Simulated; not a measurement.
**TbTl (Pm-3m): the cell at rest**

Wanted: the relaxed cell of TbTl (Pm-3m).

Main program and level: unnamed code; DFT PBEsol, scalar-relativistic, plane waves, PAW.

In doubt: a part-filled 4f shell, where there is one, can sit in one of many states (steps 2, 3, 4, 6, 7, 8), so energies may not be the lowest and differences between runs may mislead; derivatives with an open 4f shell can jump between states (steps 2, 3, 4, 6, 7, 8), which bears on forces and vibrations; warnings of the run leave room for a lower electronic state (steps 3, 4), so energies may not be the lowest and differences between runs may mislead.

## (1) Set-up

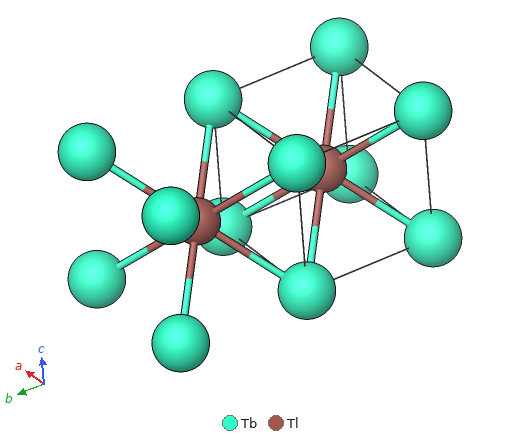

The cell as given, from a free direction (terbium teal, thallium brown). 1×2×1 cells are drawn. Some periodic images of atoms are drawn too.

## (2) A magnetic order at the starting cell, 2 atoms

Phonons depend on the magnetic state, so simple orders are compared first, at the starting cell. This run starts ferromagnetic.

input.yaml

```yaml
crystal:
  lattice:
    - [3.76, 0.0, 0.0]
    - [0.0, 3.76, 0.0]
    - [0.0, 0.0, 3.76]
  atoms:
    - { symbol: Tb, position: [0.0, 0.0, 0.0], spin: 6.0 }
    - { symbol: Tl, position: [0.5, 0.5, 0.5] }
kpoints:
  mp_grid: { grid: [8, 8, 8] }
hamiltonian:
  xc: pbesol
scf:
  occupations: { method: gaussian, width: 0.05 }
  max_iter: 100
output:
  forces: true
  stress: true
  eigenvalues: true
  populations: true
magnetization:
  spin_polarized: true
```

Command:

```
dft run input.yaml --threads 8 --pin off --max-ram 14336MiB --backend cpu --events-out ev --progress --plain --runs-dir out
```

Numbers of over 12 decimals in the logs are rounded to 6 here.

Log:

```text
[...]
k-point 2 ↑: bands = [... 12 lower, 9.1454, 9.1454, 9.1630, 9.1630, 10.0511, 11.6683, 13.1287, 14.8814, ... 3 higher]
  k-point 34 ↓: bands = [... 12 lower, 11.0673, 13.4663, 13.4663, 13.4663, 13.4833, 13.9063, 13.9063, 13.9063, ... 3 higher]
--- Löwdin populations: 2 sites ---
  site symbol       q [e]    m [muB]
     0     Tb     18.8821     6.0775
     1     Tl     13.0689    -0.0064
  spilling = 0.001531 (of n_electrons = 32.000000)
[key lines of the parts left out:]
SCF converged after 14 iterations
Magnetization: 6.0967 μB (19.0483 up, 12.9517 down)
Free energy (F): -21133.677670 eV
Fermi energy:    13.405179 eV
P = ⅓ Tr σ = -0.0176 GPa (-0.176 kbar)
```

Elapsed: 2.4 s, on 8 threads of Arm Neoverse V2, shared host; peak memory 0.41 GiB; 14 s of CPU time.

This step gave:

```
magnetization          : 6.097 μB
absolute magnetization : 6.143 μB
site moments           : 5.932, -0.01490 μB
pressure               : -0.01762 GPa
volume per atom        : 26.58 Å³
gap on the k-mesh      : 0 eV
```

The cell carries a net spin moment of 6.10 μB and an absolute one of 6.14 μB.

## (3) A magnetic order at the starting cell, 4 atoms

Phonons depend on the magnetic state, so simple orders are compared first, at the starting cell. This run starts antiferromagnetic, q = (0.5, 0.5, 0.5).

System of this step: TbTl (Pm-3m). The structure is cubic, space group Pm-3m (No. 221). Conventional cell: a = 3.760 Å, b = 3.760 Å, c = 3.760 Å, α = 90.00°, β = 90.00°, γ = 90.00°. Nearest to Tb lie 8 Tl at 3.26 Å. Nearest to Tl lie 8 Tb at 3.26 Å. Farther neighbours are not listed.

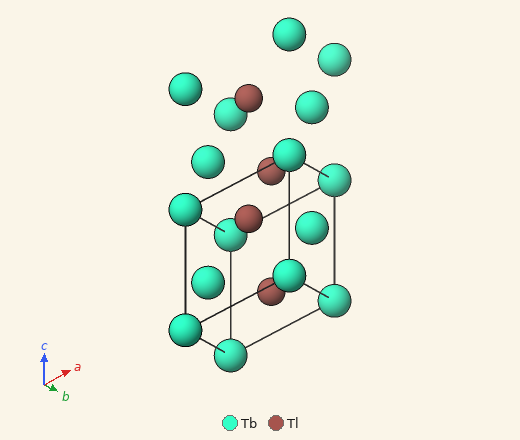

The cell of this step (terbium teal, thallium brown). 1×1×2 cells are drawn. Some periodic images of atoms are drawn too.

input.yaml, the sections that differ from step 2:

```yaml
crystal:
  lattice:
    - [3.76, 3.76, 0.0]
    - [3.76, 0.0, 3.76]
    - [3.76, 0.0, -3.76]
  atoms:
    - { symbol: Tb, position: [0.0, 0.0, 0.0], spin: 6.0 }
    - { symbol: Tb, position: [0.0, 0.5, 0.5], spin: -6.0 }
    - { symbol: Tl, position: [0.5, 0.25, 0.75] }
    - { symbol: Tl, position: [0.5, 0.75, 0.25] }
# kpoints, hamiltonian, scf, output, magnetization: as in step 2
```

Log:

```text
[...]
Crystal: 4 atoms, lattice volume = 106.315 Å³
Basis set: ecut = 420 eV, 2085 PW (Γ), exchange–correlation on 72×72×72 points (8 copies of the dense FFT grid, shifted against one another)
Bands: 46, of which v1, the nominal top of the filled ones, is band 32 counted from 1 (31 counted from 0)
Symmetry: 48 space group operations
[...]
k-point 89 ↓: bands = [... 28 lower, 12.5228, 12.6984, 12.7436, 12.7436, 13.3153, 13.3840, 13.5444, 13.5444, ... 10 higher]
--- Löwdin populations: 4 sites ---
  site symbol       q [e]    m [muB]
     0     Tb     18.8579     5.7833
     1     Tb     18.8580    -5.7832
     2     Tl     13.0931     0.0000
     3     Tl     13.0931     0.0000
  spilling = 0.001530 (of n_electrons = 64.000000)
[key lines of the parts left out:]
SCF converged after 24 iterations
Magnetization: 0.0001 μB (32.0001 up, 31.9999 down)
Free energy (F): -42267.275329 eV
Fermi energy:    13.396814 eV
P = ⅓ Tr σ = 0.6516 GPa (6.516 kbar)
```

Run time: 38 s. Hardware: 8 threads; peak memory 0.99 GiB; 4.6 min of CPU time.

This step gave:

* absolute magnetization: 11.72 μB
* site moments: 5.784, -5.784, 7.70e-7, 7.70e-7 μB
* pressure: 0.6516 GPa

The cell carries a net spin moment of 0.00 μB and an absolute one of 11.72 μB, so the moments cancel.

## (4) A magnetic order at the starting cell, 4 atoms (run 2)

Phonons depend on the magnetic state, so simple orders are compared first, at the starting cell. This run starts antiferromagnetic, q = (0, 0, 0.5).

input.yaml, the sections that differ from step 3:

```yaml
crystal:
  lattice:
    - [3.76, 0.0, 0.0]
    - [0.0, 3.76, 0.0]
    - [0.0, 0.0, 7.52]
  atoms:
    - { symbol: Tb, position: [0.0, 0.0, 0.0], spin: 6.0 }
    - { symbol: Tb, position: [0.0, 0.0, 0.5], spin: -6.0 }
    - { symbol: Tl, position: [0.5, 0.5, 0.25] }
    - { symbol: Tl, position: [0.5, 0.5, 0.75] }
kpoints:
  mp_grid: { grid: [8, 8, 4] }
# hamiltonian, scf, output, magnetization: as in step 3
```

Log:

```text
[...]
Crystal: 4 atoms, lattice volume = 106.315 Å³
Basis set: ecut = 420 eV, 2065 PW (Γ), exchange–correlation on 54×54×108 points (8 copies of the dense FFT grid, shifted against one another)
Bands: 46, of which v1, the nominal top of the filled ones, is band 32 counted from 1 (31 counted from 0)
Symmetry: 16 space group operations
[...]
k-point 77 ↓: bands = [... 28 lower, 11.4611, 11.5905, 11.5909, 12.9511, 13.3889, 13.5259, 13.5468, 13.9094, ... 10 higher]
--- Löwdin populations: 4 sites ---
  site symbol       q [e]    m [muB]
     0     Tb     18.8719     5.9985
     1     Tb     18.8718    -5.9985
     2     Tl     13.0793     0.0000
     3     Tl     13.0793     0.0000
  spilling = 0.001527 (of n_electrons = 64.000000)
[key lines of the parts left out:]
SCF converged after 30 iterations
Magnetization: -0.0001 μB (32.0000 up, 32.0000 down)
Free energy (F): -42267.331023 eV
Fermi energy:    13.383370 eV
P = ⅓ Tr σ = 0.3386 GPa (3.386 kbar)
```

Run time: 48 s. Hardware: 8 threads; peak memory 0.91 GiB.

The cell carries a net spin moment of 0.00 μB and an absolute one of 12.18 μB, so the moments cancel.

## (5) The orders compared

An antiferromagnetic start is carried into the relaxation if it ends more than 3 meV per atom below the ferromagnetic start.

Numbers from this step:

```
start carried on : ferromagnetic
```

Orders, by row:

```csv
starting order,atoms,energy from the first start (meV/atom),largest moment (μB),gap on mesh (eV),net moment of the cell (μB),order kept
ferromagnetic,2,0,5.93,0,6.1,yes
"antiferromagnetic, q = (0.5, 0.5, 0.5)",4,20.5,5.78,0,0,yes
"antiferromagnetic, q = (0, 0, 0.5)",4,6.4,5.89,0,0,yes
```

The start carried on is the ferromagnetic one.

## (6) A coarse first look

A quick single point on a coarse mesh tells whether the cell has a gap and how far it is from rest, which sets the k mesh and smearing that follow.

System of this step: TbTl (Pm-3m). Symmetry: Pm-3m, No. 221, cubic system. Conventional cell: a = 3.760 Å, b = 3.760 Å, c = 3.760 Å, α = 90.00°, β = 90.00°, γ = 90.00°. Nearest to Tb lie 8 Tl at 3.26 Å. Nearest to Tl lie 8 Tb at 3.26 Å. Farther neighbours are not listed.

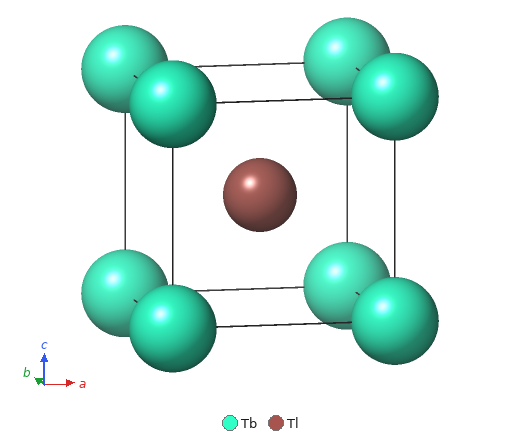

The cell of this step (terbium teal, thallium brown). Some periodic images of atoms are drawn too.

input.yaml, the sections that differ from step 4:

```yaml
crystal:
  lattice:
    - [3.76, 0.0, 0.0]
    - [0.0, 3.76, 0.0]
    - [0.0, 0.0, 3.76]
  atoms:
    - { symbol: Tb, position: [0.0, 0.0, 0.0], spin: 6.0 }
    - { symbol: Tl, position: [0.5, 0.5, 0.5] }
kpoints:
  mp_grid: { grid: [6, 6, 6] }
scf:
  occupations: { method: gaussian, width: 0.1 }
  lower_state_search: "off"
# hamiltonian, output, magnetization: as in step 4
```

Log:

```text
[...]
Crystal: 2 atoms, lattice volume = 53.157 Å³
Basis set: ecut = 420 eV, 1021 PW (Γ), exchange–correlation on 54×54×54 points (8 copies of the dense FFT grid, shifted against one another)
Bands: 23, of which v1, the nominal top of the filled ones, is band 16 counted from 1 (15 counted from 0)
[... 1 set-up line as in the run before ...]
[...]
k-point 2 ↑: bands = [... 12 lower, 9.1786, 9.1786, 9.2036, 9.2036, 10.0086, 10.5852, 13.1887, 14.4368, ... 3 higher]
  k-point 19 ↓: bands = [... 12 lower, 11.0606, 13.4783, 13.4783, 13.4783, 13.5089, 13.9058, 13.9058, 13.9058, ... 3 higher]
--- Löwdin populations: 2 sites ---
  site symbol       q [e]    m [muB]
     0     Tb     18.9014     6.0370
     1     Tl     13.0500    -0.0135
  spilling = 0.001516 (of n_electrons = 32.000000)
[key lines of the parts left out:]
SCF converged after 17 iterations
Magnetization: 6.0485 μB (19.0242 up, 12.9758 down)
Free energy (F): -21133.655279 eV
Fermi energy:    13.379375 eV
P = ⅓ Tr σ = -0.0865 GPa (-0.865 kbar)
```

Run time: 1 s. Hardware: 8 threads; peak memory 0.37 GiB.

Numbers from this step:

| Item | Value |
| --- | --- |
| magnetization | 6.048 μB |
| absolute magnetization | 6.106 μB |
| site moments | 5.909, -0.02047 μB |
| pressure | -0.08650 GPa |

The coarse mesh shows no gap and a pressure of -0.1 GPa.

## (7) Relaxation

The cell and atoms are relaxed, since residual forces and stress would shift the frequencies.

input.yaml

```yaml
crystal:
  lattice:
    - [3.76, 0.0, 0.0]
    - [0.0, 3.76, 0.0]
    - [0.0, 0.0, 3.76]
  atoms:
    - { symbol: Tb, position: [0.0, 0.0, 0.0], spin: 6.5 }
    - { symbol: Tl, position: [0.5, 0.5, 0.5] }
kpoints:
  mp_grid: { grid: [12, 12, 12] }
hamiltonian:
  xc: pbesol
scf:
  occupations: { method: gaussian, width: 0.1 }
output:
  forces: true
  stress: true
  eigenvalues: true
  populations: true
  write_density: true
  write_potential: true
  elf: true
  volumetric_format: npy
magnetization:
  spin_polarized: true
relax:
  adjacent_minimum: "off"
  f_tol: 0.005
  max_steps: 80
  cell: { stress_tol: 0.05 }
```

Log:

```text
Warning: where an SCF of this run starts from atoms to list the orders of its open shells, Tb (site 0, from 0) starts with 5.55 μB on its 4f shell and 0.55 μB on its 5d shell, in the place of the 6.50 μB that the deck gives it: its open shells can hold no more by Hund's first rule. To start from spheres of the given moment, type scf.initial_density.shell_occupations: []
[...]
Crystal: 2 atoms, lattice volume = 53.157 Å³
Basis set: ecut = 420 eV, 1021 PW (Γ), exchange–correlation on 54×54×54 points (8 copies of the dense FFT grid, shifted against one another)
Bands: 24, of which v1, the nominal top of the filled ones, is band 16 counted from 1 (15 counted from 0)
[... 1 set-up line as in the run before ...]
[...]
k-points: 84 of 1728
[...]
Starting moments: Σ|m| = 6.5 μB on 1 of 2 sites
[...]
iter 1 solved again at ethr=1.96e-3 eV; its pass at ethr=3.10e-3 eV (dr2=6.27e-1 eV) is discarded
[...]
SCF iter  12: F=-21133.683280 eV  HF=-21133.683280 eV  |F-HF|=1.43e-9  |Δ(HF+E_count)|=   4.62e-9  Δρ=1.23e-6 (↑4.90e-7 ↓1.23e-6)  dr2=1.32e-9  dr2_m=1.35e-10  M=6.054 μB ∫|m|=6.110 μB  ethr=1.74e-11  ⟨swp⟩=10.5  Hψ=26480  notcnv=0
SCF 1 converged in 12 iterations: F = -21133.683280 eV  dr2 = 1.32e-9
[...]
relax step   1: F+E_penalty+E_count = -21133.68328002 eV  Δ(F+E_penalty+E_count) = +0.000e0 eV  max|allowed force component| = 2.538e-29 eV/Å  Δτ_max = 0.0000 Å  P = -0.065 GPa  Ω = 53.157 Å³  (12 SCF iters, dr2 threshold 1.00e-7 eV, accepted)
Crystal: 2 atoms, lattice volume = 53.076 Å³
[...]
Starting moments: Σ|m| = 6.5 μB on 1 of 2 sites; this step starts from the density that it was given
[...]
SCF iter   7: F=-21133.683322 eV  HF=-21133.683322 eV  |F-HF|=1.40e-9  |Δ(HF+E_count)|=   1.70e-9  Δρ=1.92e-6 (↑1.75e-7 ↓1.92e-6)  dr2=1.54e-9  dr2_m=4.81e-10  M=6.055 μB ∫|m|=6.111 μB  ethr=6.91e-12  ⟨swp⟩=5.6  Hψ=22951  notcnv=0
SCF 2 converged in 7 iterations: F = -21133.683322 eV  dr2 = 1.54e-9
relax step   2: F+E_penalty+E_count = -21133.68332160 eV  Δ(F+E_penalty+E_count) = -4.158e-5 eV  max|allowed force component| = 3.287e-30 eV/Å  Δτ_max = 0.0000 Å  P = +0.018 GPa  Ω = 53.076 Å³  energy of the carried Pulay correction = +2.960e-5 eV  (7 SCF iters, dr2 threshold 1.07e-8 eV, accepted)
[...]
SCF iter   6: F=-21133.683297 eV  HF=-21133.683297 eV  |F-HF|=0.00e0  |Δ(HF+E_count)|=  1.09e-11  Δρ=9.75e-8 (↑2.67e-8 ↓9.75e-8)  dr2=3.50e-12  dr2_m=1.54e-12  M=6.055 μB ∫|m|=6.111 μB  ethr=1.00e-12  ⟨swp⟩=5.2  Hψ=19830  notcnv=0
SCF 3 converged in 6 iterations: F = -21133.683297 eV  dr2 = 3.50e-12
relax step   3: F+E_penalty+E_count = -21133.68329674 eV  Δ(F+E_penalty+E_count) = +2.485e-5 eV  max|allowed force component| = 2.136e-30 eV/Å  Δτ_max = 0.0000 Å  P = +0.018 GPa  Ω = 53.076 Å³  stress off target by 1.80e-2 GPa  SCF on the basis re-selected at this cell (its energy is not comparable with the rows above)  (6 SCF iters)
basis re-selected at this cell: Δ(F+E_penalty+E_count) = +2.485e-5 eV, ΔP = -0.000 GPa vs the last step (what re-selecting the basis moved, of the pressure what is left beyond the Pulay correction that the steps carried, after the strain that the cell walked since its last selection, with what the two solves' SCF thresholds leave and, on support functions, any second-order correction that the steps lacked; it is no m [...]
SCF converged after 6 iterations
Magnetization: 6.0553 μB (19.0277 up, 12.9723 down)
Absolute magnetization: 6.1112 μB (∫|ρ↑−ρ↓|, with the PAW one-centre terms)
[...]
Per-site moments (μB) at R_I (Å): [(5.914905, 1.342522), (-0.019950, 1.342522)]
Free energy (F): -21133.683297 eV
[...]
Internal energy: -21133.640485 eV  (E = F + TS)
E sigma→0 (E₀):  -21133.661891 eV
Entropy (-TS):   -0.042811 eV (-21.406 meV/atom)
Fermi energy:    13.402795 eV
[...]
--- Stress (GPa, compression-positive) ---
        0.018037      -0.000000       0.000000
       -0.000000       0.018037      -0.000000
        0.000000      -0.000000       0.018037
  P = ⅓ Tr σ = 0.0180 GPa (0.180 kbar)
--- Band table (eV; the first three rows and the last of 168) ---
  k-point 0 ↑: bands = [... 12 lower, 9.1828, 9.1841, 9.1841, 9.1841, 10.0337, 13.1090, 13.1090, 16.8013, ... 4 higher]
  k-point 1 ↑: bands = [... 12 lower, 9.1843, 9.1843, 9.1870, 9.1870, 10.0342, 13.0400, 13.1171, 16.2160, ... 4 higher]
  k-point 2 ↑: bands = [... 12 lower, 9.1878, 9.1878, 9.1957, 9.1957, 10.0356, 12.6225, 13.1397, 15.5089, ... 4 higher]
  k-point 83 ↓: bands = [... 12 lower, 11.0804, 13.4989, 13.4989, 13.4989, 13.5271, 13.9310, 13.9310, 13.9310, ... 4 higher]
--- Relaxed structure (2 steps of the walk, 2 accepted, 1 SCFs on fresh bases) ---
  F+E_penalty+E_count = -21133.68329674 eV   max|allowed force component| = 2.136e-30 eV/Å   (the final SCF, on the basis selected at the relaxed cell)
  cell:  # Å, volume = 53.0762 Å³
    - [3.758086, 0.0, 0.0]
    - [0, 3.758086, 0]
    - [0.0, 0, 3.758086]
  atoms:
    - { symbol: Tb, position: [0, 0, 0] }
    - { symbol: Tl, position: [0.5, 0.5, 0.5] }
--- Löwdin populations: 2 sites ---
  site symbol       q [e]    m [muB]
     0     Tb     18.8898     6.0447
     1     Tl     13.0613    -0.0146
  spilling = 0.001528 (of n_electrons = 32.000000)
```

The job ended after 6.6 s (8 threads; peak memory 0.55 GiB).

Little changed from the start: no atom moved by 0.005 Å and no cell edge by 0.1 %.

This step gave:

| Item | Value |
| --- | --- |
| magnetization | 6.055 μB |
| absolute magnetization | 6.111 μB |
| site moments | 5.915, -0.01995 μB |
| pressure | 0.01804 GPa |
| volume per atom | 26.54 Å³ |

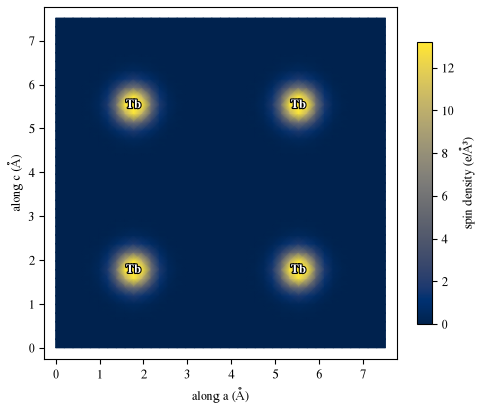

Spin density in the ac plane at fractional y = 0.000, with atoms of Tb within 0.2 Å of it. The map starts off the cell's origin, so that atoms lie inside it.

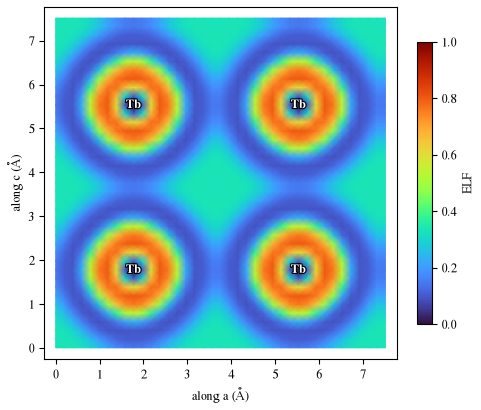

ELF in the ac plane at fractional y = 0.000, with atoms of Tb within 0.2 Å of it. It is the smooth field of the valence electrons, not physical close to the nuclei. The map starts off the cell's origin, so that atoms lie inside it.

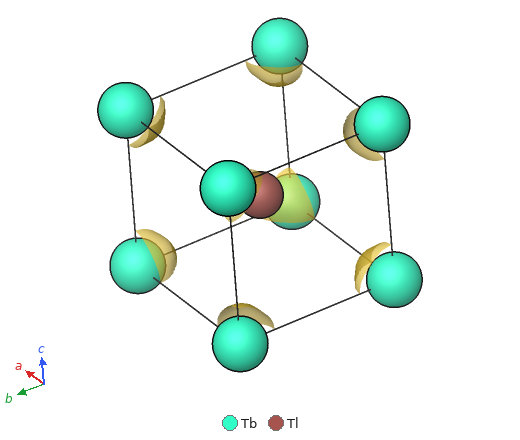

Surface of ELF = 0.72.

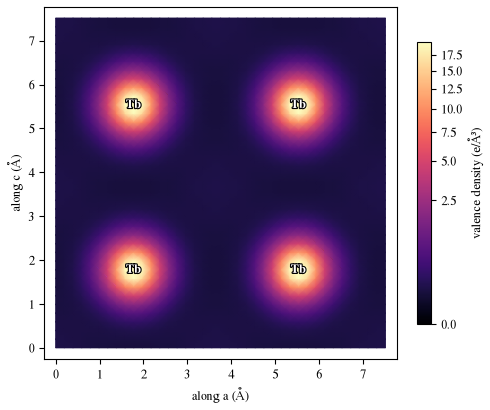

Valence density in the ac plane at fractional y = 0.000, with atoms of Tb within 0.2 Å of it. It is the smooth field of the valence electrons, not physical close to the nuclei. The map starts off the cell's origin, so that atoms lie inside it. The colour scale is stretched toward low values.

In this step the volume went from 26.58 to 26.54 Å³/atom.

## (8) Tight relaxation

Phonons need a cell at rest on their own settings, so the relaxation is repeated with tight tolerances on forces and stress, using the mesh and the filling of the phonon run that follows.

input.yaml

```yaml
crystal:
  lattice:
    - [3.7580862068, 0.0, 0.0]
    - [0.0, 3.7580862068, 0.0]
    - [0.0, 0.0, 3.7580862068]
  atoms:
    - { symbol: Tb, position: [0.0, 0.0, 0.0], spin: 6.51 }
    - { symbol: Tl, position: [0.5, 0.5, 0.5] }
kpoints:
  mp_grid: { grid: [12, 12, 12] }
hamiltonian:
  xc: pbesol
scf:
  occupations: { method: gaussian, width: 0.15 }
output:
  forces: true
  stress: true
  eigenvalues: true
  populations: true
magnetization:
  spin_polarized: true
relax:
  adjacent_minimum: "off"
  f_tol: 0.001
  max_steps: 60
  cell: { stress_tol: 0.01 }
```

Log:

```text
[...]
Crystal: 2 atoms, lattice volume = 53.076 Å³
Basis set: ecut = 420 eV, 1021 PW (Γ), exchange–correlation on 54×54×54 points (8 copies of the dense FFT grid, shifted against one another)
Bands: 24, of which v1, the nominal top of the filled ones, is band 16 counted from 1 (15 counted from 0)
[... 1 set-up line as in the run before ...]
[...]
cell:  # Å, volume = 53.1810 Å³
    - [3.760556, 0.0, 0]
    - [0, 3.760556, 0.0]
    - [0, 0.0, 3.760556]
  atoms:
    - { symbol: Tb, position: [0, 0, 0] }
    - { symbol: Tl, position: [0.5, 0.5, 0.5] }
--- Löwdin populations: 2 sites ---
  site symbol       q [e]    m [muB]
     0     Tb     18.8838     6.0174
     1     Tl     13.0675    -0.0140
  spilling = 0.001523 (of n_electrons = 32.000000)
[key lines of the parts left out:]
SCF converged after 8 iterations
Magnetization: 6.0282 μB (19.0141 up, 12.9859 down)
Free energy (F): -21133.710958 eV
Fermi energy:    13.371216 eV
P = ⅓ Tr σ = 0.0000 GPa (0.000 kbar)
```

Elapsed: 8.1 s, on 8 threads; peak memory 0.55 GiB.

Little changed from the start: no atom moved by 0.005 Å and no cell edge by 0.1 %.

Numbers from this step:

* magnetization: 6.028 μB
* absolute magnetization: 6.081 μB
* site moments: 5.898, -0.01921 μB
* pressure: 3.95e-5 GPa
* volume per atom: 26.59 Å³

The forces vanish by symmetry and the pressure is 0.000 GPa, within the tolerances set. The cell now holds 26.59 Å³/atom.

## (9) Outcome

- space group after relaxation (within 0.01 Å): Pm-3m
- lattice constant a: 3.761 Å
- lattice constant b: 3.761 Å
- lattice constant c: 3.761 Å
- volume per atom: 26.6 Å³

**Reading.** The forces vanish by symmetry and the pressure is 0.000 GPa, within the tolerances set. The cell now holds 26.59 Å³/atom. The relaxation keeps the symmetry of its start, so it says nothing on stability against lower symmetry. The magnetic state is the one that the run reached from its starting moments; a lower one was not ruled out. Spin-orbit coupling is left out, which can matter for the heavy elements here.

[Logs are printed without paths, hosts, clocks, repeated set-up lines and the standing remarks that a program may print on its own settings, such as how far it seeks lower states.]

[Hosts, paths, dates, database ids (printed as entryN), source tags and the programs' standing remarks are cut or masked in the printed files.]
